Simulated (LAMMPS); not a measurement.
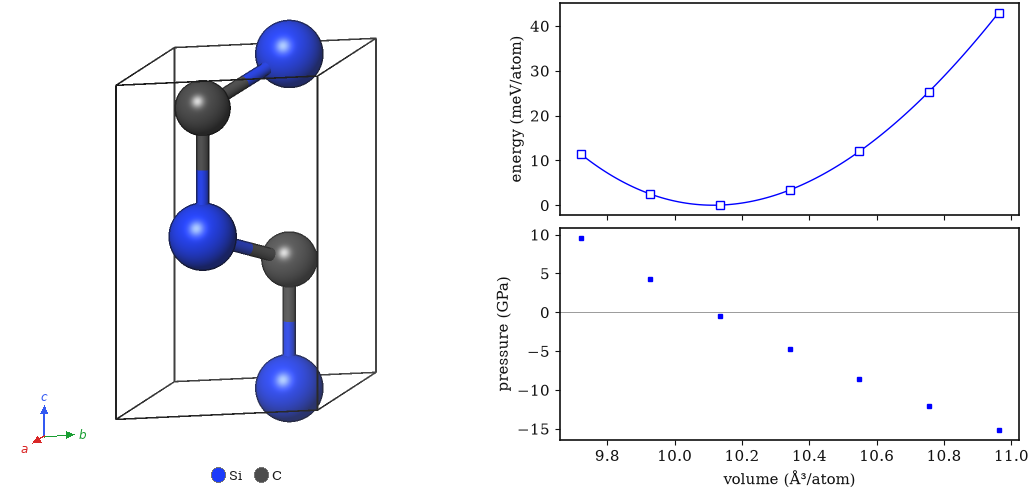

The plot gives the computed energy and pressure against volume for SiC, space group P6_3mc (No. 186). The conventional cell is drawn beside the plot.

The given structure:
```cif
data_structure
_symmetry_space_group_name_H-M 'P 1'
_symmetry_Int_Tables_number 1
_cell_length_a 3.0760
_cell_length_b 3.0760
_cell_length_c 5.0480
_cell_angle_alpha 90.000
_cell_angle_beta 90.000
_cell_angle_gamma 120.000
_cell_volume 41.36
loop_
_atom_site_label
_atom_site_type_symbol
_atom_site_fract_x
_atom_site_fract_y
_atom_site_fract_z
_atom_site_occupancy
Si1 Si 0.66667 0.33333 0.50000 1
Si2 Si 0.33333 0.66667 0.00000 1
C1 C 0.66667 0.33333 0.88500 1
C2 C 0.33333 0.66667 0.38500 1
```

How it was computed, with LAMMPS 22 Jul 2025 update 4: interatomic potential or force field; energies at scaled volumes of the given cell, shape and fractions fixed unless a setting frees them, counted from the fit's minimum, third-order Birch-Murnaghan fit.

```tsv
setting	value
method	Tersoff
potentials	SiC.tersoff
```

**Give the fitted equation-of-state parameters.**

A third-order Birch–Murnaghan fit gives V0 = 10.12 Å³/atom, B0 = 223 GPa and B′ = 4.1.

**What does the pressure do across the range?**

It falls from 9.61 GPa at volume 9.72 Å³/atom to −15.16 GPa at 10.96 Å³/atom, and changes sign near 10.12 Å³/atom.

Note: shape and atomic fractions are frozen while scaling, which makes layered, chain and framework solids too stiff.

The LAMMPS run behind this took 0.09 s (wall time) on one thread of Arm Neoverse V1. Launch command: `lmp -in in.lammps -log none -nocite`. The host was shared with other jobs, which can slow a run.
